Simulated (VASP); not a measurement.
# Structure of TaRu

TaRu, tetragonal, space group P4/mmm (No. 123); a = 3.014 Å and c = 3.325 Å. The picture shows the structure after relaxing cell and atoms with PBEsol with D3(BJ) dispersion in VASP.

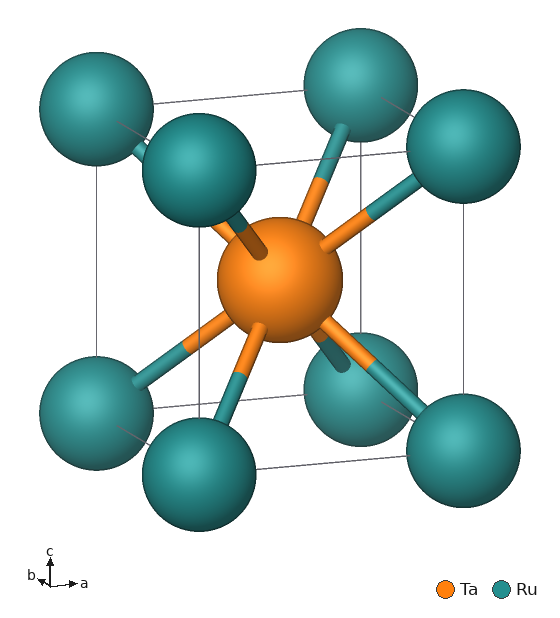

The frame is the conventional cell.

Each Ta has eight Ru and four Ta neighbours, eight at 2.70 Å and four at 3.01 Å, at the corners of a distorted cuboctahedron. Each Ru has eight Ta neighbours, 2.70 Å away, at the corners of a cube.

With 1 formula unit in a cell of 30.2 Å³ the density is 15.51 g/cm³. The relaxed cell's volume is 4.4 % smaller than the measured one.

Cost of the run (VASP, cell relaxation, PBEsol+D3(BJ), TaRu, 2 atoms, k-mesh 7×7×7, cutoff 520 eV): 37 s of wall time on 2 MPI ranks of AMD EPYC 9R45 (Zen 5), shared host.
